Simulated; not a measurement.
**HfPt: single-point calculation**

- system: HfPt (Pm-3m, 2 atoms in the cell)
- method: DFT PBE, scalar-relativistic, plane waves, PAW, no spin polarisation

The structure derives from an entry of the Crystallography Open Database. Figures and captions count atoms from 1; the log counts them from 0 in places.

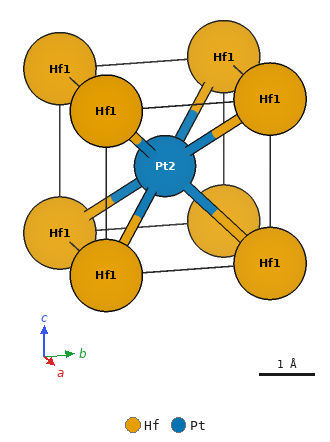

**Figure 1.** The structure (ball-and-stick view of the cell of the calculation, seen slightly off an axis; atoms are numbered from 1 in the order of the input). Near neighbours in the crystal (not all of them lie inside the picture): Hf has 8 Pt at 2.70 Å; Pt has 8 Hf at 2.70 Å.

Results in brief:

| quantity | value |
| --- | --- |
| outcome | converged |
| space group (tolerance 0.01 Å) | Pm-3m (221) |
| electrons treated | 44 |
| free energy | −28245.3083 eV |
| Fermi energy | 27.591 eV |
| gap on the k-point mesh | none (metallic) |
| pressure | 55.33 GPa |
| largest force (length of the vector) | under 0.001 eV/Å |
| hardware | 1 thread of Arm Neoverse N1, 60 GiB of memory available, shared host |
| wall time | 22 s |
| peak memory | 0.34 GiB |

Notes:

Spin–orbit coupling is left out, which matters for Hf and Pt. The cell is under a pressure of 55 GPa at this level, so it is not at its equilibrium volume.

The input:
```yaml
crystal:
  lattice:
    - [3.1185307123, 0.0, 0.0]
    - [0.0, 3.1185307123, 0.0]
    - [0.0, 0.0, 3.1185307123]
  atoms:
    - { symbol: Hf, position: [0.0, 0.0, 0.0] }
    - { symbol: Pt, position: [0.5, 0.5, 0.5] }
basis:
  ecutwfc: 420
  fft_grid_basis: typed
kpoints:
  mp_grid: { grid: [10, 10, 10] }
hamiltonian:
  xc: pbe
  pseudopotentials: { kind: paw }
scf:
  occupations: { method: gaussian, width: 0.05 }
output:
  forces: true
  stress: true
  eigenvalues: true
  bader: true
  write_density: true
  volumetric_format: npy
  elf: true
```

Run as:
```bash
dft run input.yaml --threads 1 --pin off --max-ram 2560MiB --backend cpu --events-out ev --progress --plain --runs-dir out
```

Log:
```
Engine: dft, aarch64-unknown-linux-gnu
Pseudopotentials: kind: paw
Pseudopotential: Hf, paw, valence charge 26, recommended cutoff 420 eV (normal), Hf.paw
Pseudopotential: Pt, paw, valence charge 18, recommended cutoff 420 eV (normal), Pt.paw
Functional definition: PBE
  parameter kappa = 0.804
  parameter beta = 0.06672455060314922
  exchange = pbe_x(kappa = kappa, mu = beta*pi^2/3)
  correlation = pbe_c(beta = beta)
Crystal: 2 atoms, lattice volume = 30.328 Å³
Basis set: ecut = 420 eV, 619 PW (Γ), exchange–correlation on 48×48×48 points (8 copies of the dense FFT grid, shifted against one another)
Bands: 27, of which v1, the nominal top of the filled ones, is band 22 counted from 1 (21 counted from 0)
Symmetry: 48 space group operations
Space group: Pm-3m (ITA 221), of the structure as read, at distance tolerance 3.1e-5 Å
k-points: 56 of 1000
Non-local potential: Hf, projectors of the file, l = 0: 3, l = 1: 2, l = 2: 2, l = 3: 3
Non-local potential: Pt, projectors of the file, l = 0: 3, l = 1: 2, l = 2: 2, l = 3: 1
PAW form: soft (Blöchl's): semilocal exchange-correlation on the pseudo side does not see the compensation charge
PAW one-centre angular grid: Hf, 590 points (default); XC on 64 Gauss nodes
PAW one-centre angular grid: Pt, 590 points (default); XC on 64 Gauss nodes
Initial density: superposition of atomic densities (neutral atoms: chi_scale 0, normalization atom), corrected by the library's trained network
Initial wavefunctions: pseudopotential atomic-orbital guess
Functional: x = pbe(κ = 0.804, μ = 0.2195149727645171), c = pbe(β = 0.06672455060314922)
SCF iter   1: F=—  HF=-28245.309167 eV  |F-HF|=—  |Δ(HF+E_count)|=         —  Δρ=4.85e-3  dr2=4.40e-3  ethr=1.77e-3  ⟨swp⟩=5.7  Hψ=5596  notcnv=0
preconditioner: auto → Kerker (q_TF=auto, 2.903 Å⁻¹)  [metal: Δε(μ)=0.032 eV  Ē_g=15.973 eV  σ=0.050 eV  W_gap=0.35  n_scr=18 (ndim 8)  ℏωp=39.3 eV  f_vac=0.000  D(μ)=1.20/eV (n_scr^D=6)]
SCF iter   2: F=—  HF=-28245.308847 eV  |F-HF|=—  |Δ(HF+E_count)|=   3.20e-4  Δρ=2.73e-3  dr2=1.29e-3  ethr=1.00e-5  ⟨swp⟩=2.1  Hψ=2389  notcnv=0
SCF iter   3: F=—  HF=-28245.308404 eV  |F-HF|=—  |Δ(HF+E_count)|=   4.43e-4  Δρ=7.62e-4  dr2=1.55e-4  ethr=2.93e-6  ⟨swp⟩=2.5  Hψ=2412  notcnv=0
SCF iter   4: F=—  HF=-28245.308350 eV  |F-HF|=—  |Δ(HF+E_count)|=   5.35e-5  Δρ=3.21e-4  dr2=2.20e-5  ethr=3.53e-7  ⟨swp⟩=2.0  Hψ=2629  notcnv=0
SCF iter   5: F=—  HF=-28245.308323 eV  |F-HF|=—  |Δ(HF+E_count)|=   2.68e-5  Δρ=1.46e-4  dr2=2.06e-6  ethr=5.01e-8  ⟨swp⟩=2.3  Hψ=2360  notcnv=0
SCF iter   6: F=—  HF=-28245.308326 eV  |F-HF|=—  |Δ(HF+E_count)|=   2.55e-6  Δρ=2.64e-5  dr2=1.06e-7  ethr=4.67e-9  ⟨swp⟩=2.0  Hψ=2567  notcnv=0
SCF iter   7: F=-28245.308326 eV  HF=-28245.308326 eV  |F-HF|=7.00e-9  |Δ(HF+E_count)|=   1.65e-8  Δρ=5.90e-6  dr2=5.19e-9  ethr=2.27e-10  ⟨swp⟩=5.9  Hψ=5760  notcnv=0
SCF 1 converged in 7 iterations: F = -28245.308326 eV  dr2 = 5.19e-9
  greatest PAW one-centre occupation: 1.000 electrons in one spin orbital (limit 2), on the Pt atom at site 1 (counted from 0), in its partial waves of l = 0
```

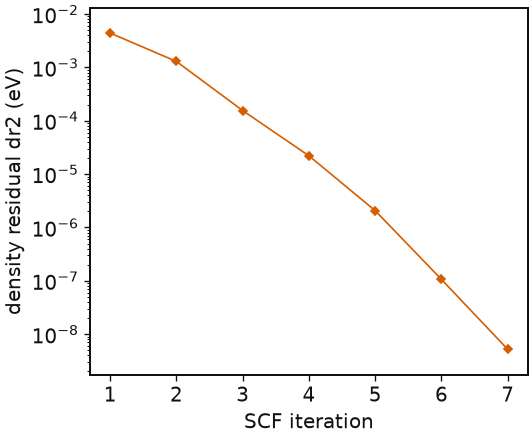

**Figure 2.** Convergence of the self-consistent field: density residual dr2 against the SCF iteration. The residual falls at every step.

```
SCF converged after 7 iterations
Free energy (F): -28245.308326 eV
Harris-Foulkes:  -28245.308326 eV  (|F-HF|=7.00e-9)
Internal energy: -28245.306867 eV  (E = F + TS)
E sigma→0 (E₀):  -28245.307597 eV
Entropy (-TS):   -0.001459 eV (-0.729 meV/atom)
Fermi energy:    27.591232 eV
--- Per-component energies (eV) ---
  E_band       = 151.135886
  E_kinetic    = 1079.247903
  E_local      = -5654.143192  (includes V_loc(G=0)·N_el)
  E_nonlocal   = -1043.811717
  E_hartree    = 2611.233697
  E_xc         = -569.099038
  E_vxc        = -578.665050  (∫ρ·V_xc dr)
  E_paw        = -16385.246381  (= ΣΔE_a)
  E_vpaw       = 1126.042649  (= ΣTr[D̂ρ^β])
  E_aug_tail   = 0.000185  (compensation charges beyond the density's cutoff)
  E_ewald      = -8283.488325
  E_smearing   = -0.001459  (= −TS)
  E_closure    = 0.000000  (closes the sum)
  Σ components = -28245.308326   (vs F -28245.308326, Δ=0.00e0)
--- Forces (eV/Å), atoms counted from 1 ---
  atom   1  Hf     0.00000000     0.00000000    -0.00000000
  atom   2  Pt     0.00000000    -0.00000000     0.00000000
  max |Σ_I F_I| component: 1.26e-29 eV/Å
--- Stress (GPa, compression-positive) ---
       55.328478       0.000000       0.000000
        0.000000      55.328478       0.000000
        0.000000       0.000000      55.328478
  P = ⅓ Tr σ = 55.3285 GPa (553.285 kbar)
--- Band table (eV; the first three rows and the last of 56) ---
  k-point 0: bands = ["-71.8260", "-34.5444", "-26.0777", "-26.0777", "-26.0777", "-3.1039", "-3.1039", "-3.1039", "15.5668", "15.5668", "15.5668", "15.5885", "15.5885", "15.5885", "15.5948", "17.1868", "20.2738", "20.2738", "23.5841", "23.5841", "23.5841", "28.8559", "28.8559", "33.2984", "33.2984", "33.2984", "35.5440"]
  k-point 1: bands = ["-71.8258", "-34.5423", "-26.0832", "-26.0769", "-26.0769", "-3.1645", "-3.1020", "-3.1020", "15.5611", "15.5682", "15.5682", "15.5819", "15.5890", "15.5890", "15.5914", "17.4422", "20.3797", "20.4594", "23.5592", "23.5592", "23.6432", "28.5761", "28.9418", "32.1639", "32.1639", "33.1325", "34.7316"]
  k-point 2: bands = ["-71.8253", "-34.5369", "-26.0978", "-26.0751", "-26.0751", "-3.3200", "-3.0972", "-3.0972", "15.5468", "15.5656", "15.5691", "15.5691", "15.5826", "15.5932", "15.5932", "18.1703", "20.6818", "20.9541", "23.5031", "23.5031", "23.8044", "27.8498", "28.9945", "30.6300", "30.6300", "32.7036", "33.3290"]
  k-point 55: bands = ["-71.8202", "-34.4640", "-26.1339", "-26.1339", "-26.1339", "-3.5671", "-3.5671", "-3.5671", "15.5438", "15.5664", "15.5664", "15.5664", "15.6067", "15.6067", "15.6067", "22.3471", "22.3471", "22.3471", "24.4153", "24.4153", "24.4153", "25.5048", "25.5048", "30.6663", "34.1535", "34.1535", "37.2142"]
--- Bader charges: 2 sites ---
  site symbol  charge [e]  shift [e]
     0     Hf      1.5621     0.0013
     1     Pt     -1.5621     0.0013
  estimated error of the sums over rays = 3.7e-4 e
```

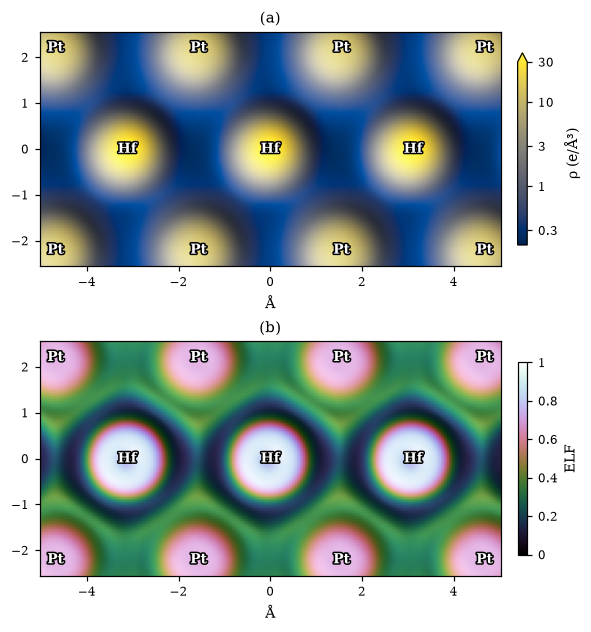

**Figure 3.** (a) valence charge density (pseudo); (b) ELF on the (11̄0) plane of the conventional cell. Hf–Pt (2.70 Å): ρ at the midpoint is about 0.4 e/Å³; the ELF is about 0.30 at the midpoint; no shared electron pair. Away from the nuclei the density in this plane falls to 0.2 e/Å³ at its lowest. The strong features right at Hf and Pt lie inside the PAW spheres (semicore, d or f shells) and say nothing about bonding. Core electrons are frozen (PAW), so the fields are smoothed inside the atomic spheres.
